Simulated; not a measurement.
**CH7ClSSi2: molecular dynamics (part 1 of 2)**

CH7ClSSi2, computed with RKS BLYP-d3bj/6-31G*.

The geometry comes from this level: PBE0-D4/def2-TZVP.

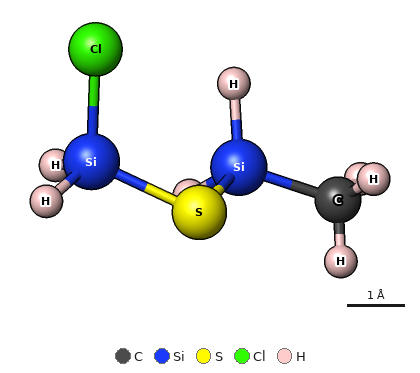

**Figure 1.** The starting structure (ball-and-stick view, seen at a tilt). Bond lengths as drawn: Cl–Si 2.06 Å, C–H 1.09 Å, C–Si 1.86 Å, H–Si 1.48 to 1.49 Å and S–Si 2.12 to 2.15 Å.

The input
```yaml
crystal:
  periodic: [false, false, false]
  atoms:
    - {symbol: C, position_ang: [0.888664, 2.154339, 0.637017]}
    - {symbol: Si, position_ang: [-0.141882, 0.761207, -0.042391]}
    - {symbol: S, position_ang: [1.015701, -1.042603, 0.171529]}
    - {symbol: Si, position_ang: [-0.416578, -2.424814, -0.543970]}
    - {symbol: Cl, position_ang: [-1.881039, -2.829403, 0.840270]}
    - {symbol: H, position_ang: [1.830035, 2.242130, 0.090844]}
    - {symbol: H, position_ang: [0.347120, 3.099064, 0.543329]}
    - {symbol: H, position_ang: [1.114213, 1.989934, 1.692473]}
    - {symbol: H, position_ang: [-0.452482, 0.964176, -1.481723]}
    - {symbol: H, position_ang: [-1.420723, 0.613964, 0.698695]}
    - {symbol: H, position_ang: [0.297484, -3.687566, -0.827972]}
    - {symbol: H, position_ang: [-1.103412, -1.895529, -1.744201]}
basis:
  gaussian: {orbitals: "6-31G*"}
hamiltonian: {xc: {name: BLYP}, dispersion: d3bj}
md: {timestep: 0.5 fs, n_steps: 30, ensemble: nvt_nose_hoover, temperature: 300, initial_velocities: maxwell_boltzmann, seed: 509}
```

Command:
```bash
dft run in.yaml --threads 4 --pin off --events-out ev --progress --plain --max-ram 10444MiB
```

The program's output
```
Functional definition: BLYP
  name "BLYP"
  cite "Becke, Phys. Rev. A 38, 3098 (1988) doi:10.1103/PhysRevA.38.3098"
  cite "Lee, Yang & Parr, Phys. Rev. B 37, 785 (1988) doi:10.1103/PhysRevB.37.785"
  parameter beta = 0.0042
  parameter a = 0.04918
  parameter b = 0.132
  parameter c = 0.2533
  parameter d = 0.349
  exchange = b88_x(beta = beta)
  correlation = lyp_c(a = a, b = b, c = c, d = d)
1328 factors; their error is unknown
mean field evaluation 1: about -40256.8701 eV, gradient 5.3e1 eV
mean field evaluation 2: about -40248.8389 eV, gradient 7.2e1 eV
mean field evaluation 4: about -40263.7848 eV, gradient 3.4e0 eV
mean field evaluation 8: about -40263.8226 eV, gradient 6.1e-2 eV
mean field evaluation 16: about -40263.7211 eV, gradient 1.5e-4 eV
mean field -40263.72114069 eV, -1479.6644601900 hartree, gradient 4.5e-5 eV, S^2 0.000000; 0 other end points of the search recorded, 0 dependent functions left out
the calculation of the forces begins
reference -40263.72151732 eV, -1479.6644740310 hartree; 37, 37 occupied and 68, 68 virtual orbitals, 1328 factors
md step     0: t =     0.00 fs  T =   300.0 K  F+E_penalty+E_count = -40264.53003381 eV  E_kin = 0.387780 eV  conserved = -40264.14225382 eV  (27 SCF iters)
these checks for a lower state are left out or cut short: starts, cluster_reference, orbital_swaps, neighbouring_geometries, increment
1328 factors; their error is unknown
mean field -40263.71423968 eV, -1479.6642065826 hartree, gradient 1.8e-5 eV, S^2 0.000000; 0 other end points of the search recorded, 0 dependent functions left out
the calculation of the forces begins
reference -40263.71461633 eV, -1479.6642204242 hartree; 37, 37 occupied and 68, 68 virtual orbitals, 1328 factors
md step     1: t =     0.50 fs  T =   294.9 K  F+E_penalty+E_count = -40264.52335791 eV  E_kin = 0.381188 eV  conserved = -40264.14216974 eV  (28 SCF iters)
[... from here on the SCF iterations and repeated set-up lines of each step are left out, up to the last step ...]
md step     2: t =     1.00 fs  T =   285.5 K  F+E_penalty+E_count = -40264.51104632 eV  E_kin = 0.369039 eV  conserved = -40264.14200745 eV  (28 SCF iters)
md step     3: t =     1.50 fs  T =   273.7 K  F+E_penalty+E_count = -40264.49563903 eV  E_kin = 0.353816 eV  conserved = -40264.14182452 eV  (28 SCF iters)
md step     4: t =     2.00 fs  T =   261.7 K  F+E_penalty+E_count = -40264.47998079 eV  E_kin = 0.338295 eV  conserved = -40264.14169067 eV  (28 SCF iters)
md step     5: t =     2.50 fs  T =   251.1 K  F+E_penalty+E_count = -40264.46616090 eV  E_kin = 0.324519 eV  conserved = -40264.14165104 eV  (28 SCF iters)
md step     6: t =     3.00 fs  T =   242.3 K  F+E_penalty+E_count = -40264.45482655 eV  E_kin = 0.313140 eV  conserved = -40264.14170246 eV  (28 SCF iters)
md step     7: t =     3.50 fs  T =   234.8 K  F+E_penalty+E_count = -40264.44521836 eV  E_kin = 0.303444 eV  conserved = -40264.14180016 eV  (29 SCF iters)
md step     8: t =     4.00 fs  T =   227.4 K  F+E_penalty+E_count = -40264.43583535 eV  E_kin = 0.293987 eV  conserved = -40264.14188756 eV  (29 SCF iters)
md step     9: t =     4.50 fs  T =   219.3 K  F+E_penalty+E_count = -40264.42529537 eV  E_kin = 0.283425 eV  conserved = -40264.14192504 eV  (29 SCF iters)
md step    10: t =     5.00 fs  T =   209.8 K  F+E_penalty+E_count = -40264.41295355 eV  E_kin = 0.271124 eV  conserved = -40264.14190277 eV  (29 SCF iters)
md step    11: t =     5.50 fs  T =   199.1 K  F+E_penalty+E_count = -40264.39908436 eV  E_kin = 0.257346 eV  conserved = -40264.14183416 eV  (29 SCF iters)
md step    12: t =     6.00 fs  T =   188.1 K  F+E_penalty+E_count = -40264.38470175 eV  E_kin = 0.243080 eV  conserved = -40264.14174250 eV  (28 SCF iters)
md step    13: t =     6.50 fs  T =   177.7 K  F+E_penalty+E_count = -40264.37120775 eV  E_kin = 0.229706 eV  conserved = -40264.14165117 eV  (29 SCF iters)
md step    14: t =     7.00 fs  T =   169.1 K  F+E_penalty+E_count = -40264.36002879 eV  E_kin = 0.218631 eV  conserved = -40264.14157785 eV  (29 SCF iters)
md step    15: t =     7.50 fs  T =   163.2 K  F+E_penalty+E_count = -40264.35232128 eV  E_kin = 0.211001 eV  conserved = -40264.14153540 eV  (29 SCF iters)
md step    16: t =     8.00 fs  T =   160.5 K  F+E_penalty+E_count = -40264.34875213 eV  E_kin = 0.207472 eV  conserved = -40264.14153350 eV  (29 SCF iters)
md step    17: t =     8.50 fs  T =   161.0 K  F+E_penalty+E_count = -40264.34934196 eV  E_kin = 0.208061 eV  conserved = -40264.14157756 eV  (29 SCF iters)
md step    18: t =     9.00 fs  T =   164.1 K  F+E_penalty+E_count = -40264.35338547 eV  E_kin = 0.212065 eV  conserved = -40264.14166569 eV  (28 SCF iters)
md step    19: t =     9.50 fs  T =   168.7 K  F+E_penalty+E_count = -40264.35949854 eV  E_kin = 0.218114 eV  conserved = -40264.14178369 eV  (29 SCF iters)
md step    20: t =    10.00 fs  T =   173.6 K  F+E_penalty+E_count = -40264.36585910 eV  E_kin = 0.224417 eV  conserved = -40264.14190265 eV  (29 SCF iters)
md step    21: t =    10.50 fs  T =   177.3 K  F+E_penalty+E_count = -40264.37066773 eV  E_kin = 0.229211 eV  conserved = -40264.14198381 eV  (29 SCF iters)
md step    22: t =    11.00 fs  T =   179.0 K  F+E_penalty+E_count = -40264.37274705 eV  E_kin = 0.231356 eV  conserved = -40264.14199152 eV  (29 SCF iters)
md step    23: t =    11.50 fs  T =   178.6 K  F+E_penalty+E_count = -40264.37206893 eV  E_kin = 0.230834 eV  conserved = -40264.14191363 eV  (28 SCF iters)
md step    24: t =    12.00 fs  T =   177.1 K  F+E_penalty+E_count = -40264.36991172 eV  E_kin = 0.228896 eV  conserved = -40264.14177622 eV  (28 SCF iters)
md step    25: t =    12.50 fs  T =   176.1 K  F+E_penalty+E_count = -40264.36843567 eV  E_kin = 0.227642 eV  conserved = -40264.14164070 eV  (29 SCF iters)
md step    26: t =    13.00 fs  T =   177.2 K  F+E_penalty+E_count = -40264.36974584 eV  E_kin = 0.229111 eV  conserved = -40264.14157371 eV  (29 SCF iters)
md step    27: t =    13.50 fs  T =   181.3 K  F+E_penalty+E_count = -40264.37488007 eV  E_kin = 0.234306 eV  conserved = -40264.14161002 eV  (29 SCF iters)
md step    28: t =    14.00 fs  T =   187.8 K  F+E_penalty+E_count = -40264.38328785 eV  E_kin = 0.242698 eV  conserved = -40264.14173063 eV  (29 SCF iters)
md step    29: t =    14.50 fs  T =   195.3 K  F+E_penalty+E_count = -40264.39311018 eV  E_kin = 0.252489 eV  conserved = -40264.14187629 eV  (29 SCF iters)
these checks for a lower state are left out or cut short: starts, cluster_reference, orbital_swaps, neighbouring_geometries, increment
1328 factors; their error is unknown
mean field -40263.59829655 eV, -1479.6599457509 hartree, gradient 1.9e-5 eV, S^2 0.000000; 0 other end points of the search recorded, 0 dependent functions left out
the calculation of the forces begins
reference -40263.59867804 eV, -1479.6599597707 hartree; 37, 37 occupied and 68, 68 virtual orbitals, 1328 factors
1328 factors; their error is unknown
mean field evaluation 256: about -40263.6991 eV, gradient 2.8e-1 eV
mean field -40263.59829655 eV, -1479.6599457509 hartree, gradient 1.9e-5 eV, S^2 0.000000; 1 other end points of the search recorded, 0 dependent functions left out
the calculation of the forces begins
reference -40263.59867804 eV, -1479.6599597707 hartree; 37, 37 occupied and 68, 68 virtual orbitals, 1328 factors
md step    30: t =    15.00 fs  T =   202.3 K  F+E_penalty+E_count = -40264.40206609 eV  E_kin = 0.261459 eV  conserved = -40264.14198456 eV  (28 SCF iters)
```

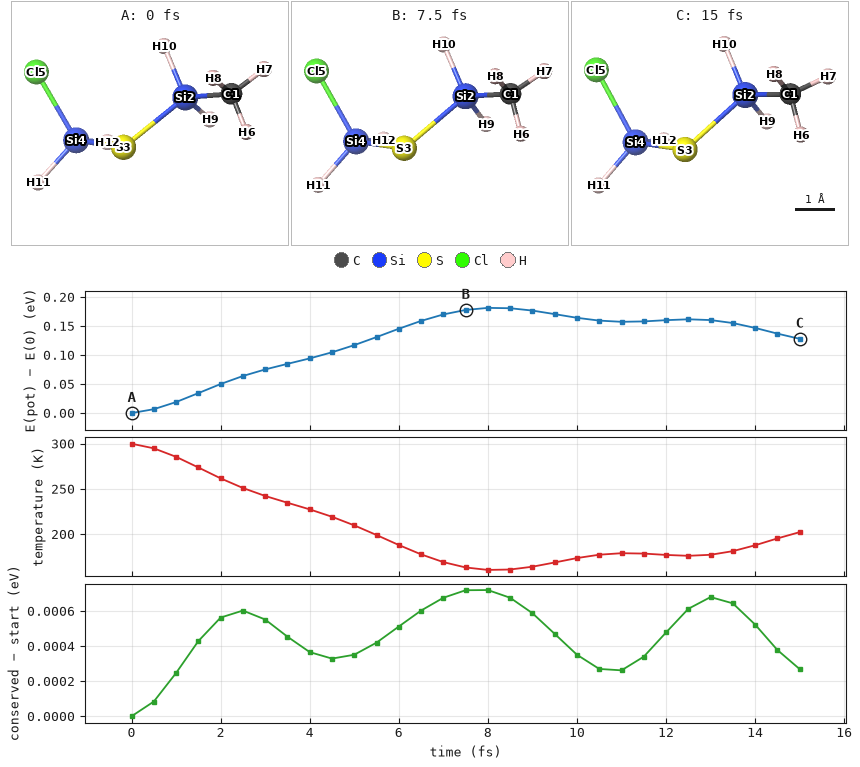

**Figure 2.** Frames of the molecular dynamics (ball-and-stick, seen at a tilt) above the curves, on which the letters mark them. The trajectory kept here has 31 frames over 15 fs. The temperature starts at 300 K, ranges from 161 to 300 K and averages 176 K over the second half. The potential energy ends 0.128 eV above its first value. The conserved quantity stays within 0.00072 eV. After an unweighted best fit of the last frame on the first, the root-mean-square displacement is 0.10 Å, and H7 has moved furthest (0.18 Å).

```
Total energy: -40264.40244759 eV, -1479.6894977567 hartree
Atom 0 at     0.905349     2.127019     0.660614 Å, force    -0.002321     0.891921    -1.066073 eV/Å
Atom 1 at    -0.191011     0.778098    -0.009497 Å, force     0.149997    -0.378707    -0.251836 eV/Å
Atom 2 at     1.049069    -1.031383     0.108776 Å, force     0.679031     0.329024     0.589513 eV/Å
Atom 3 at    -0.336978    -2.447870    -0.525097 Å, force    -1.430030    -0.498550    -0.147022 eV/Å
Atom 4 at    -1.943680    -2.818620     0.850460 Å, force     0.511326    -0.057992    -0.100231 eV/Å
Atom 5 at     1.866625     2.081221     0.105406 Å, force    -0.027510    -0.137553     0.467600 eV/Å
Atom 6 at     0.494310     3.132759     0.385109 Å, force     0.000588    -0.423390     0.412040 eV/Å
Atom 7 at     1.032885     2.039582     1.736817 Å, force     0.251144     0.099244     0.346966 eV/Å
Atom 8 at    -0.402184     0.881148    -1.468952 Å, force    -0.255637     0.282487    -0.245415 eV/Å
Atom 9 at    -1.486203     0.628750     0.696132 Å, force    -0.115820    -0.059492     0.105944 eV/Å
Atom 10 at     0.338408    -3.708473    -0.895070 Å, force     0.163643    -0.200921     0.178420 eV/Å
Atom 11 at    -1.137705    -1.967629    -1.673994 Å, force     0.075587     0.153929    -0.289907 eV/Å
Dipole moment:     0.200101     0.550988    -0.173473 e Å
```

Trajectory as extended XYZ (Å, eV, eV/Å), 31 frames, from step=0 to step=30
```
12
Properties=species:S:1:pos:R:3:forces:R:3 step=0 time_fs=0.0 energy=-40264.53003 temperature=300.0
C     0.8887    2.1543    0.6370    0.0334   0.0854   0.0313
Si   -0.1419    0.7612   -0.0424   -0.2986   0.1160  -0.1067
S     1.0157   -1.0426    0.1715    0.6591  -0.0824   0.1848
Si   -0.4166   -2.4248   -0.5440    0.1798  -0.1946  -0.4426
Cl   -1.8810   -2.8294    0.8403   -0.5991  -0.1808   0.5160
H     1.8300    2.2421    0.0908    0.2937   0.0475  -0.1479
H     0.3471    3.0991    0.5433   -0.1377   0.3104  -0.0131
H     1.1142    1.9899    1.6925    0.0818  -0.0277   0.3190
H    -0.4525    0.9642   -1.4817   -0.0671   0.0317  -0.1735
H    -1.4207    0.6140    0.6987   -0.1602  -0.0099   0.0644
H     0.2975   -3.6876   -0.8280    0.0941  -0.1531  -0.0596
H    -1.1034   -1.8955   -1.7442   -0.0792   0.0576  -0.1721
12
Properties=species:S:1:pos:R:3:forces:R:3 step=1 time_fs=0.5 energy=-40264.52336 temperature=294.9
C     0.8879    2.1513    0.6376   -0.0173   0.3007  -0.2663
Si   -0.1430    0.7624   -0.0407   -0.2770   0.0444  -0.2200
S     1.0158   -1.0423    0.1690    0.6944  -0.0679   0.2143
Si   -0.4130   -2.4248   -0.5426    0.0965  -0.2402  -0.4032
Cl   -1.8830   -2.8289    0.8403   -0.5574  -0.1778   0.5041
H     1.8341    2.2282    0.0956    0.2337   0.0925  -0.1700
H     0.3440    3.1001    0.5415   -0.0244   0.1871  -0.0362
H     1.1162    1.9987    1.6842    0.1090  -0.1095   0.6544
H    -0.4457    0.9531   -1.4877   -0.0681   0.0530  -0.0887
H    -1.4183    0.6142    0.6994   -0.2168  -0.0128   0.0833
H     0.2944   -3.6879   -0.8353    0.1196  -0.1707  -0.0425
H    -1.1088   -1.9039   -1.7371   -0.0920   0.1012  -0.2290
12
Properties=species:S:1:pos:R:3:forces:R:3 step=2 time_fs=1.0 energy=-40264.51105 temperature=285.5
C     0.8871    2.1483    0.6381   -0.0433   0.5111  -0.5355
Si   -0.1441    0.7636   -0.0391   -0.2628  -0.0280  -0.3330
S     1.0160   -1.0420    0.1664    0.7288  -0.0528   0.2433
Si   -0.4095   -2.4248   -0.5412    0.0125  -0.2895  -0.3747
Cl   -1.8849   -2.8284    0.8403   -0.5148  -0.1746   0.4916
H     1.8387    2.2145    0.1000    0.1528   0.1352  -0.1788
H     0.3408    3.1016    0.5396    0.0913   0.0574  -0.0568
H     1.1185    2.0073    1.6774    0.1294  -0.1785   0.9450
H    -0.4391    0.9422   -1.4939   -0.0687   0.0747   0.0008
H    -1.4163    0.6143    0.7003   -0.2655  -0.0150   0.0979
H     0.2916   -3.6886   -0.8427    0.1401  -0.1799  -0.0238
H    -1.1144   -1.9121   -1.7305   -0.0998   0.1399  -0.2758
12
Properties=species:S:1:pos:R:3:forces:R:3 step=3 time_fs=1.5 energy=-40264.49564 temperature=273.7
C     0.8864    2.1455    0.6385   -0.0354   0.7003  -0.7368
Si   -0.1452    0.7648   -0.0375   -0.2573  -0.1016  -0.4406
S     1.0163   -1.0418    0.1639    0.7621  -0.0371   0.2717
Si   -0.4059   -2.4248   -0.5399   -0.0731  -0.3421  -0.3595
Cl   -1.8869   -2.8279    0.8404   -0.4716  -0.1713   0.4784
H     1.8437    2.2012    0.1039    0.0575   0.1754  -0.1763
H     0.3379    3.1032    0.5376    0.2016  -0.0667  -0.0749
H     1.1211    2.0154    1.6730    0.1354  -0.2306   1.1536
H    -0.4326    0.9314   -1.5002   -0.0696   0.0970   0.0909
H    -1.4150    0.6145    0.7014   -0.3040  -0.0162   0.1070
H     0.2891   -3.6898   -0.8502    0.1554  -0.1799  -0.0033
H    -1.1203   -1.9199   -1.7246   -0.1008   0.1726  -0.3102
12
Properties=species:S:1:pos:R:3:forces:R:3 step=4 time_fs=2.0 energy=-40264.47998 temperature=261.7
C     0.8856    2.1427    0.6388    0.0118   0.8569  -0.8374
Si   -0.1464    0.7659   -0.0359   -0.2617  -0.1765  -0.5383
S     1.0166   -1.0415    0.1614    0.7940  -0.0206   0.2995
Si   -0.4023   -2.4249   -0.5386   -0.1613  -0.3972  -0.3593
Cl   -1.8890   -2.8275    0.8405   -0.4278  -0.1678   0.4646
H     1.8489    2.1882    0.1074   -0.0450   0.2131  -0.1653
H     0.3354    3.1047    0.5354    0.3000  -0.1752  -0.0910
H     1.1241    2.0230    1.6713    0.1205  -0.2641   1.2511
H    -0.4264    0.9209   -1.5062   -0.0716   0.1198   0.1779
H    -1.4144    0.6146    0.7028   -0.3303  -0.0162   0.1098
H     0.2870   -3.6914   -0.8577    0.1652  -0.1707   0.0189
H    -1.1264   -1.9273   -1.7194   -0.0940   0.1986  -0.3305
12
Properties=species:S:1:pos:R:3:forces:R:3 step=5 time_fs=2.5 energy=-40264.46616 temperature=251.1
C     0.8848    2.1402    0.6389    0.0991   0.9743  -0.8201
Si   -0.1476    0.7671   -0.0343   -0.2766  -0.2527  -0.6223
S     1.0169   -1.0412    0.1589    0.8245  -0.0036   0.3266
Si   -0.3988   -2.4250   -0.5373   -0.2526  -0.4539  -0.3746
Cl   -1.8910   -2.8270    0.8406   -0.3837  -0.1643   0.4502
H     1.8539    2.1758    0.1105   -0.1469   0.2479  -0.1488
H     0.3336    3.1057    0.5329    0.3818  -0.2606  -0.1052
H     1.1273    2.0299    1.6725    0.0812  -0.2803   1.2236
H    -0.4202    0.9106   -1.5117   -0.0751   0.1433   0.2582
H    -1.4147    0.6147    0.7045   -0.3431  -0.0148   0.1056
H     0.2852   -3.6934   -0.8651    0.1698  -0.1527   0.0428
H    -1.1328   -1.9342   -1.7150   -0.0786   0.2175  -0.3359
12
Properties=species:S:1:pos:R:3:forces:R:3 step=6 time_fs=3.0 energy=-40264.45483 temperature=242.3
C     0.8841    2.1378    0.6388    0.2215   1.0511  -0.6872
Si   -0.1488    0.7682   -0.0328   -0.3020  -0.3298  -0.6898
S     1.0174   -1.0410    0.1565    0.8534   0.0140   0.3530
Si   -0.3953   -2.4251   -0.5361   -0.3474  -0.5113  -0.4050
Cl   -1.8931   -2.8266    0.8408   -0.3393  -0.1606   0.4350
H     1.8586    2.1639    0.1132   -0.2414   0.2795  -0.1296
H     0.3328    3.1061    0.5302    0.4436  -0.3178  -0.1177
H     1.1307    2.0362    1.6767    0.0184  -0.2826   1.0766
H    -0.4143    0.9007   -1.5167   -0.0803   0.1671   0.3290
H    -1.4157    0.6147    0.7064   -0.3419  -0.0121   0.0943
H     0.2839   -3.6957   -0.8725    0.1697  -0.1268   0.0681
H    -1.1393   -1.9406   -1.7115   -0.0543   0.2292  -0.3268
12
Properties=species:S:1:pos:R:3:forces:R:3 step=7 time_fs=3.5 energy=-40264.44522 temperature=234.8
C     0.8833    2.1357    0.6386    0.3692   1.0885  -0.4587
Si   -0.1500    0.7693   -0.0314   -0.3370  -0.4068  -0.7387
S     1.0179   -1.0407    0.1540    0.8804   0.0321   0.3786
Si   -0.3918   -2.4253   -0.5349   -0.4457  -0.5684  -0.4492
Cl   -1.8952   -2.8262    0.8409   -0.2948  -0.1568   0.4192
H     1.8627    2.1528    0.1157   -0.3221   0.3075  -0.1104
H     0.3330    3.1058    0.5273    0.4835  -0.3438  -0.1287
H     1.1342    2.0418    1.6835   -0.0627  -0.2755   0.8333
H    -0.4086    0.8912   -1.5208   -0.0875   0.1911   0.3879
H    -1.4175    0.6147    0.7085   -0.3269  -0.0080   0.0762
H     0.2830   -3.6984   -0.8796    0.1654  -0.0944   0.0945
H    -1.1459   -1.9465   -1.7087   -0.0217   0.2344  -0.3040
12
Properties=species:S:1:pos:R:3:forces:R:3 step=8 time_fs=4.0 energy=-40264.43583 temperature=227.4
C     0.8827    2.1338    0.6383    0.5295   1.0898  -0.1664
Si   -0.1512    0.7704   -0.0301   -0.3802  -0.4825  -0.7677
S     1.0184   -1.0404    0.1516    0.9056   0.0504   0.4033
Si   -0.3883   -2.4255   -0.5337   -0.5471  -0.6241  -0.5047
Cl   -1.8974   -2.8257    0.8412   -0.2503  -0.1529   0.4025
H     1.8660    2.1423    0.1178   -0.3843   0.3312  -0.0936
H     0.3344    3.1046    0.5240    0.5007  -0.3375  -0.1384
H     1.1375    2.0467    1.6923   -0.1541  -0.2634   0.5279
H    -0.4030    0.8822   -1.5241   -0.0967   0.2151   0.4332
H    -1.4202    0.6147    0.7109   -0.2992  -0.0027   0.0519
H     0.2825   -3.7013   -0.8866    0.1577  -0.0570   0.1215
H    -1.1526   -1.9518   -1.7066    0.0183   0.2336  -0.2694
12
Properties=species:S:1:pos:R:3:forces:R:3 step=9 time_fs=4.5 energy=-40264.42530 temperature=219.3
C     0.8822    2.1320    0.6380    0.6891   1.0584   0.1549
Si   -0.1525    0.7714   -0.0288   -0.4293  -0.5557  -0.7768
S     1.0190   -1.0402    0.1493    0.9285   0.0688   0.4272
Si   -0.3849   -2.4258   -0.5326   -0.6505  -0.6774  -0.5686
Cl   -1.8995   -2.8253    0.8414   -0.2059  -0.1489   0.3852
H     1.8684    2.1327    0.1198   -0.4240   0.3502  -0.0809
H     0.3369    3.1026    0.5204    0.4954  -0.2993  -0.1471
H     1.1404    2.0510    1.7024   -0.2467  -0.2497   0.1970
H    -0.3977    0.8736   -1.5263   -0.1079   0.2388   0.4634
H    -1.4235    0.6146    0.7133   -0.2604   0.0036   0.0226
H     0.2824   -3.7043   -0.8932    0.1477  -0.0167   0.1485
H    -1.1593   -1.9565   -1.7052    0.0642   0.2279  -0.2255
```

Cost: the run behind this (12 atoms in its input) took 47 s of wall time on 4 threads of Arm Neoverse V1. The host was shared, so the time is rough. The program was a development build.
